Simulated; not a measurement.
**Run report: C2H6, single-point calculation**

The run: single-point calculation of C2H6. Method and program: RHF-MP2, frozen core/def2-QZVPP.

The geometry comes from this level: PBE0-D4/def2-TZVP.

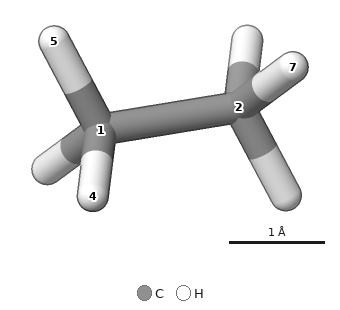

*The input geometry (stick view, seen at a tilt; atoms are numbered from 1 in the order of the input).*

Bond lengths as drawn: C–C 1.52 Å and C–H 1.09 Å.

### The input
```yaml
crystal:
  periodic: [false, false, false]
  atoms:
    - {symbol: C, position_ang: [0.558713, -0.485633, 1.267948]}
    - {symbol: C, position_ang: [-0.081761, -1.675121, 0.574186]}
    - {symbol: H, position_ang: [0.813365, 0.302269, 0.554973]}
    - {symbol: H, position_ang: [-0.111678, -0.049931, 2.012706]}
    - {symbol: H, position_ang: [1.478974, -0.772207, 1.782703]}
    - {symbol: H, position_ang: [-1.003636, -1.389138, 0.062031]}
    - {symbol: H, position_ang: [-0.333630, -2.464317, 1.286705]}
    - {symbol: H, position_ang: [0.587444, -2.108909, -0.172764]}
basis:
  gaussian: {orbitals: "def2-QZVPP.json"}
correlation: {method: mp2}
```

Run on 8 threads of Arm Neoverse V2, 23 GiB of memory available, shared host.

Run as:
```bash
dft run in.yaml --threads 8 --pin off --events-out ev --progress --plain --max-ram 19148MiB
```

### What the program printed
```
Functional definition: HF
  name "HF"
  cite "Fock, Z. Phys. 61, 126 (1930) doi:10.1007/BF01340294"
  parent pbe
  exchange = exact_x
  correlation = 0
1720 factors; integrals over basis functions are off by at most 5.2e-4 eV
mean field evaluation 1: about -2154.6783 eV, gradient 3.0e1 eV
mean field evaluation 2: about -2154.6790 eV, gradient 3.0e1 eV
mean field evaluation 4: about -2156.9105 eV, gradient 2.4e0 eV
mean field evaluation 8: about -2156.9344 eV, gradient 4.0e-4 eV
mean field -2156.93440718 eV, -79.2658774414 hartree, gradient 5.3e-7 eV, S^2 0.000000; 0 other end points of the search recorded, 0 dependent functions left out
2 core orbitals not correlated: weight in the atoms' cores, before any rotation towards them, 1.000 or more for the frozen orbitals, at most 0.000 for the correlated occupied ones
reference -2156.93440718 eV, -79.2658774414 hartree; 7, 7 occupied and 285, 285 virtual orbitals, 1720 factors
second order -10.65737213 eV of doubles, -0.00000000 eV of singles
Total energy: -2167.59177932 eV, -79.6575286434 hartree
```

### Results in brief

```json
{"quantity": "outcome", "value": "converged"}
{"quantity": "total energy", "value": "−2167.5918 eV"}
{"quantity": "mean-field energy", "value": "−2156.9344 eV"}
{"quantity": "SCF solution under orbital rotations", "value": "stable"}
{"quantity": "wall time", "value": "2.1 s (CPU time 15 s)"}
{"quantity": "peak memory", "value": "0.94 GiB"}
```
